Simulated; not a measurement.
# Single-point calculation, with input and output: Si4N (part 1 of 2)

- system: Si4N (slab, 5 atoms in the cell)
- method: DFT PBE+D3(BJ), scalar-relativistic, plane waves, PAW, PAW set soft_1, spin-polarised

The structure derives from an entry of the Crystallography Open Database. Figures and captions count atoms from 1; the log counts them from 0 in places.

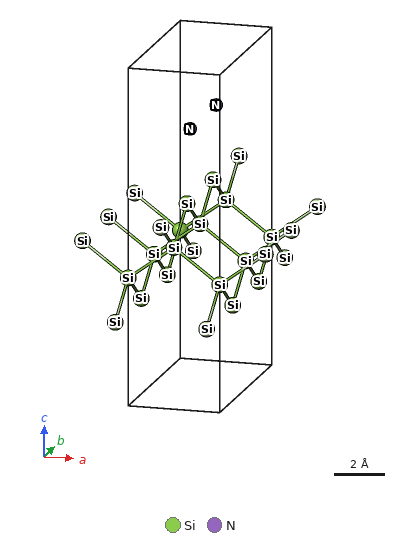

The input geometry (ball-and-stick view of the 1 × 2 repeat of the cell, with the vacuum cut short, seen slightly off an axis; neighbours outside the cell are drawn fainter). An atom can appear more than once, as a periodic image.

Input file:
```yaml
crystal:
  lattice:
    - [3.8333442755, 0.0, 0.0]
    - [0.0, 3.8333442755, 0.0]
    - [0.0, 0.0, 21.1034818114]
  atoms:
    - { symbol: Si, position: [0.0, 0.5, 0.1895421825] }
    - { symbol: Si, position: [0.0, 0.0, 0.2537634269] }
    - { symbol: Si, position: [0.5, 0.0, 0.3207061922] }
    - { symbol: Si, position: [0.5, 0.5, 0.383987907] }
    - { symbol: "N", position: [0.5, 0.625, 0.5261445439], spin: 3.0 }
basis:
  ecutwfc: 420
kpoints:
  mp_grid: { grid: [7, 7, 1] }
hamiltonian:
  xc: pbe
  pseudopotentials: { kind: paw, paw: { folder: soft_1 } }
  dispersion: d3bj
scf:
  occupations: { method: gaussian, width: 0.05 }
output:
  forces: true
  eigenvalues: true
  populations: true
  write_density: true
  write_potential: true
  elf: true
  volumetric_format: npy
magnetization:
  spin_polarized: true
efield:
  axis: 3
  dipole_correction: true
  ramp_width: 0.04
```

Run as:
```bash
dft run input.yaml --threads 1 --pin off --max-ram 3072MiB --backend cpu --events-out ev --progress --plain --runs-dir out
```

Log:
```
Engine: dft, aarch64-unknown-linux-gnu
Pseudopotentials: kind: paw
Pseudopotential: Si, paw, valence charge 4, recommended cutoff 420 eV (normal), [file]
Pseudopotential: N, paw, valence charge 5, recommended cutoff 420 eV (normal), [file]
Functional definition: PBE
  parameter kappa = 0.804
  parameter beta = 0.06672455060314922
  exchange = pbe_x(kappa = kappa, mu = beta*pi^2/3)
  correlation = pbe_c(beta = beta)
Crystal: 5 atoms, lattice volume = 310.106 Å³
Basis set: ecut = 420 eV, 6095 PW (Γ), exchange–correlation on 54×54×288 points (8 copies of the dense FFT grid, shifted against one another)
Bands: 17, of which v1, the nominal top of the filled ones, is band 11 counted from 1 (10 counted from 0)
Symmetry: 2 space group operations
k-points: 16 of 49 (time reversal used)
Non-local potential: Si, projectors of the file, l = 0: 2, l = 1: 2, l = 2: 1
Non-local potential: N, projectors of the file, l = 0: 2, l = 1: 2, l = 2: 1
PAW form: soft (Blöchl's): semilocal exchange-correlation on the pseudo side does not see the compensation charge
PAW one-centre angular grid: Si, 110 points (default); XC on 64 Gauss nodes
PAW one-centre angular grid: N, 110 points (default); XC on 64 Gauss nodes
Starting moments: Σ|m| = 3 μB on 1 of 5 sites
Initial wavefunctions: pseudopotential atomic-orbital guess
Functional: x = pbe(κ = 0.804, μ = 0.2195149727645171), c = pbe(β = 0.06672455060314922)
SCF iter   1: F=—  HF=-2919.963607 eV  |F-HF|=—  |Δ(HF+E_count)|=         —  Δρ=1.14e-2 (↑1.08e-2 ↓1.14e-2)  dr2=2.18e0  dr2_m=2.26e-2  M=2.674 μB ∫|m|=3.001 μB  β_m=0.30  ethr=3.10e-3  p=0.000 e·Å  D=4.17e-7 V/Å  ΔV_dip=-0.00 eV  dr2_dipole=2.35e-3  V_vac-E_F(+/−)=6.21/6.21 eV  ⟨swp⟩=11.2  Hψ=4665  notcnv=0
efield: sawtooth ramp at fractional position 0.8378 (placed from the atoms, in the widest stretch of the axis that holds none; the zero of the levels goes with the place), width 0.0400; the density the first Hamiltonian is built on has a dipole p = 0.000 e·Å; the dipole correction subtracts the counter field D = 4.17e-7 V/Å, which shifts the + side's vacuum level by -0.00 eV against the − side's; the planar-averaged density in the ramp window peaks in size at 1.1e-6 e/Å³
preconditioner: auto → LDOS  [metal: Δε(μ)=0.021 eV  Ē_g=6.964 eV  σ=0.050 eV  W_gap=0.23  n_scr=22 (ndim 8)  ℏωp=9.4 eV  f_vac=0.503  D(μ)=2.91/eV (n_scr^D=8)]
spin=Collinear: LDOS preconditioning applied to the charge; magnetization (m = ρ↑ − ρ↓) channel mixes plain (no charge-response kernel on spin).
SCF iter   2: F=—  HF=-2919.750855 eV  |F-HF|=—  |Δ(HF+E_count)|=   2.13e-1  Δρ=8.13e-3 (↑7.62e-3 ↓8.13e-3)  dr2=1.19e0  dr2_m=1.32e-2  M=2.633 μB ∫|m|=3.018 μB  β_m=0.30  ethr=3.10e-3  p=-0.006 e·Å  D=-3.39e-3 V/Å  ΔV_dip=0.07 eV  dr2_dipole=7.69e-4  V_vac-E_F(+/−)=6.04/5.97 eV  ⟨swp⟩=1.5  Hψ=866  notcnv=0  defer=2  κ⁻¹=1.0e0(r=1)
preconditioner: auto → Resta (q_TF=auto, 1.742 Å⁻¹)  ε∞=2.9  [insulator: Δε(μ)=0.082 eV  Ē_g=6.909 eV  σ=0.050 eV  W_gap=0.62  n_scr=22 (ndim 8)  ℏωp=9.4 eV  f_vac=0.507  D(μ)=2.00/eV (n_scr^D=6)  ε∞_Penn≈2.9  vacuum switching on, ρ_ref=3.5e-3 e/Å³]
spin=Collinear: Resta preconditioning applied to the charge; magnetization (m = ρ↑ − ρ↓) channel mixes plain (no charge-response kernel on spin).
SCF iter   3: F=—  HF=-2919.484436 eV  |F-HF|=—  |Δ(HF+E_count)|=   2.66e-1  Δρ=3.17e-3 (↑3.17e-3 ↓2.61e-3)  dr2=8.64e-2  dr2_m=1.25e-2  M=2.642 μB ∫|m|=2.998 μB  β_m=0.30  ethr=3.10e-3  p=-0.018 e·Å  D=-1.06e-2 V/Å  ΔV_dip=0.22 eV  dr2_dipole=2.99e-2  V_vac-E_F(+/−)=5.66/5.44 eV  ⟨swp⟩=3.7  Hψ=1080  notcnv=0  defer=2  κ⁻¹=1.4e-2(r=2)
SCF iter   4: F=—  HF=-2919.496866 eV  |F-HF|=—  |Δ(HF+E_count)|=   1.24e-2  Δρ=2.63e-3 (↑2.63e-3 ↓1.89e-3)  dr2=3.96e-2  dr2_m=7.52e-3  M=2.631 μB ∫|m|=3.022 μB  β_m=0.30  ethr=4.11e-4  p=-0.037 e·Å  D=-2.13e-2 V/Å  ΔV_dip=0.45 eV  dr2_dipole=3.24e-3  V_vac-E_F(+/−)=5.78/5.33 eV  ⟨swp⟩=1.8  Hψ=843  notcnv=0  defer=47  κ⁻¹=2.5e-3(r=3)
SCF iter   5: F=—  HF=-2919.510989 eV  |F-HF|=—  |Δ(HF+E_count)|=   1.41e-2  Δρ=1.36e-3 (↑1.24e-3 ↓1.36e-3)  dr2=7.78e-3  dr2_m=3.46e-3  M=2.631 μB ∫|m|=3.026 μB  β_m=0.30  ethr=1.88e-4  p=-0.038 e·Å  D=-2.23e-2 V/Å  ΔV_dip=0.47 eV  dr2_dipole=6.79e-4  V_vac-E_F(+/−)=5.89/5.41 eV  ⟨swp⟩=2.6  Hψ=900  notcnv=0  defer=48  κ⁻¹=8.1e-4(r=4)
SCF iter   6: F=—  HF=-2919.516386 eV  |F-HF|=—  |Δ(HF+E_count)|=   5.40e-3  Δρ=9.62e-4 (↑9.62e-4 ↓8.60e-4)  dr2=9.93e-4  dr2_m=2.16e-3  M=2.628 μB ∫|m|=3.040 μB  β_m=1.20  ethr=3.71e-5  p=-0.048 e·Å  D=-2.79e-2 V/Å  ΔV_dip=0.59 eV  dr2_dipole=7.05e-6  V_vac-E_F(+/−)=5.94/5.36 eV  ⟨swp⟩=2.6  Hψ=772  notcnv=0  defer=48
Mixer restart at iter 6: flushing history
spin-set hold released at iteration 6 (site moments contracting): the magnetisation degrees of freedom join the quasi-Newton model from the next iteration; the mixer history was flushed
SCF iter   7: F=—  HF=-2919.522694 eV  |F-HF|=—  |Δ(HF+E_count)|=   6.31e-3  Δρ=4.25e-4 (↑4.25e-4 ↓2.57e-4)  dr2=1.72e-3  dr2_m=1.55e-4  M=2.611 μB ∫|m|=3.076 μB  β_m=1.20  ethr=4.73e-6  p=-0.049 e·Å  D=-2.84e-2 V/Å  ΔV_dip=0.60 eV  dr2_dipole=4.03e-5  V_vac-E_F(+/−)=5.93/5.33 eV  ⟨swp⟩=2.9  Hψ=1023  notcnv=0  defer=48  κ⁻¹=1.0e0(r=1)
density mixer auto → broyden: no gap read (density of states about μ 0.84 of a free-electron gas's, 22 screened modes)
SCF iter   8: F=—  HF=-2919.523383 eV  |F-HF|=—  |Δ(HF+E_count)|=   6.89e-4  Δρ=2.61e-4 (↑2.61e-4 ↓1.89e-4)  dr2=8.32e-4  dr2_m=2.77e-5  M=2.611 μB ∫|m|=3.087 μB  β_m=1.20  ethr=4.73e-6  p=-0.048 e·Å  D=-2.80e-2 V/Å  ΔV_dip=0.59 eV  dr2_dipole=2.49e-4  V_vac-E_F(+/−)=5.92/5.33 eV  ⟨swp⟩=2.5  Hψ=756  notcnv=0  defer=48  κ⁻¹=4.2e-1(r=2)
SCF iter   9: F=—  HF=-2919.523585 eV  |F-HF|=—  |Δ(HF+E_count)|=   2.03e-4  Δρ=2.20e-4 (↑2.20e-4 ↓1.55e-4)  dr2=7.29e-4  dr2_m=8.23e-6  M=2.607 μB ∫|m|=3.096 μB  β_m=1.20  ethr=3.96e-6  p=-0.050 e·Å  D=-2.94e-2 V/Å  ΔV_dip=0.62 eV  dr2_dipole=3.75e-5  V_vac-E_F(+/−)=5.94/5.32 eV  ⟨swp⟩=1.8  Hψ=596  notcnv=0  defer=48  κ⁻¹=4.0e-2(r=3)
SCF iter  10: F=—  HF=-2919.523666 eV  |F-HF|=—  |Δ(HF+E_count)|=   8.02e-5  Δρ=1.02e-4 (↑8.05e-5 ↓1.02e-4)  dr2=1.25e-4  dr2_m=2.33e-6  M=2.606 μB ∫|m|=3.103 μB  β_m=1.20  ethr=3.47e-6  p=-0.051 e·Å  D=-2.98e-2 V/Å  ΔV_dip=0.63 eV  dr2_dipole=1.22e-5  V_vac-E_F(+/−)=5.95/5.32 eV  ⟨swp⟩=2.3  Hψ=766  notcnv=0  defer=48  κ⁻¹=9.6e-3(r=4)
SCF iter  11: F=—  HF=-2919.523718 eV  |F-HF|=—  |Δ(HF+E_count)|=   5.27e-5  Δρ=3.79e-5 (↑3.79e-5 ↓3.22e-5)  dr2=2.50e-5  dr2_m=9.07e-7  M=2.607 μB ∫|m|=3.100 μB  β_m=1.20  ethr=5.98e-7  p=-0.052 e·Å  D=-3.05e-2 V/Å  ΔV_dip=0.64 eV  dr2_dipole=8.00e-6  V_vac-E_F(+/−)=5.95/5.31 eV  ⟨swp⟩=2.5  Hψ=829  notcnv=0  defer=48  κ⁻¹=2.2e-3(r=5)
SCF iter  12: F=—  HF=-2919.523665 eV  |F-HF|=—  |Δ(HF+E_count)|=   5.34e-5  Δρ=2.81e-5 (↑2.81e-5 ↓1.81e-5)  dr2=9.77e-6  dr2_m=3.38e-7  M=2.607 μB ∫|m|=3.100 μB  β_m=1.20  ethr=1.19e-7  p=-0.053 e·Å  D=-3.07e-2 V/Å  ΔV_dip=0.65 eV  dr2_dipole=1.65e-6  V_vac-E_F(+/−)=5.96/5.31 eV  ⟨swp⟩=1.0  Hψ=543  notcnv=0  defer=49  κ⁻¹=4.1e-4(r=6)
SCF iter  13: F=—  HF=-2919.523669 eV  |F-HF|=—  |Δ(HF+E_count)|=   4.05e-6  Δρ=1.19e-5 (↑8.37e-6 ↓1.19e-5)  dr2=3.44e-6  dr2_m=6.19e-8  M=2.607 μB ∫|m|=3.098 μB  β_m=1.20  ethr=4.65e-8  p=-0.053 e·Å  D=-3.09e-2 V/Å  ΔV_dip=0.65 eV  dr2_dipole=8.41e-7  V_vac-E_F(+/−)=5.96/5.31 eV  ⟨swp⟩=2.2  Hψ=761  notcnv=0  defer=49  κ⁻¹=7.9e-5(r=7)
SCF iter  14: F=—  HF=-2919.523670 eV  |F-HF|=—  |Δ(HF+E_count)|=   9.68e-7  Δρ=3.44e-6 (↑3.27e-6 ↓3.44e-6)  dr2=1.88e-7  dr2_m=9.03e-9  M=2.607 μB ∫|m|=3.099 μB  β_m=1.20  ethr=1.64e-8  p=-0.053 e·Å  D=-3.09e-2 V/Å  ΔV_dip=0.65 eV  dr2_dipole=1.29e-8  V_vac-E_F(+/−)=5.96/5.31 eV  ⟨swp⟩=2.5  Hψ=735  notcnv=0  defer=49  κ⁻¹=2.0e-5(r=8)
SCF iter  15: F=—  HF=-2919.523670 eV  |F-HF|=—  |Δ(HF+E_count)|=   1.35e-7  Δρ=2.11e-6 (↑2.00e-6 ↓2.11e-6)  dr2=6.32e-8  dr2_m=5.55e-10  M=2.607 μB ∫|m|=3.099 μB  β_m=1.20  ethr=4.76e-10  p=-0.053 e·Å  D=-3.09e-2 V/Å  ΔV_dip=0.65 eV  dr2_dipole=2.00e-9  V_vac-E_F(+/−)=5.96/5.31 eV  ⟨swp⟩=19.5  Hψ=4895  notcnv=0  κ⁻¹=5.0e-6(r=8)
SCF iter  16: F=-2919.523670 eV  HF=-2919.523670 eV  |F-HF|=2.52e-8  |Δ(HF+E_count)|=   1.55e-7  Δρ=1.04e-6 (↑1.04e-6 ↓9.04e-7)  dr2=1.15e-8  dr2_m=4.13e-10  M=2.607 μB ∫|m|=3.099 μB  ethr=3.01e-10  p=-0.053 e·Å  D=-3.09e-2 V/Å  ΔV_dip=0.65 eV  dr2_dipole=5.38e-11  V_vac-E_F(+/−)=5.96/5.31 eV  ⟨swp⟩=10.1  Hψ=3671  notcnv=0
SCF 1 converged in 16 iterations: F = -2919.523670 eV  dr2 = 1.15e-8
  greatest PAW one-centre occupation: 0.865 electrons in one spin orbital (limit 2), on the N atom at site 4 (counted from 0), in its partial waves of l = 0
```

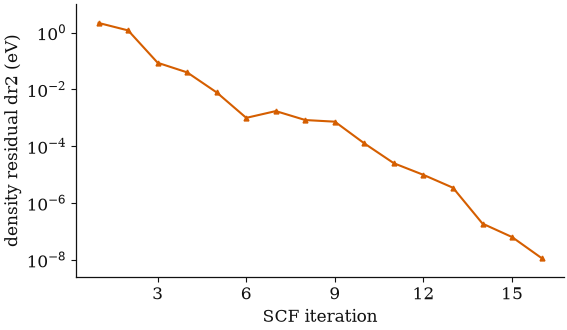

Convergence of the self-consistent field: density residual dr2 against the SCF iteration. The residual falls almost steadily, with no more than small rises.

The PBE+D3(BJ) single point behind this (5 atoms in its input) needed 29 s of wall time on one thread of Arm Neoverse V2, with a peak memory of 0.47 GiB. The host was shared, so the time is rough. The program was a development build.
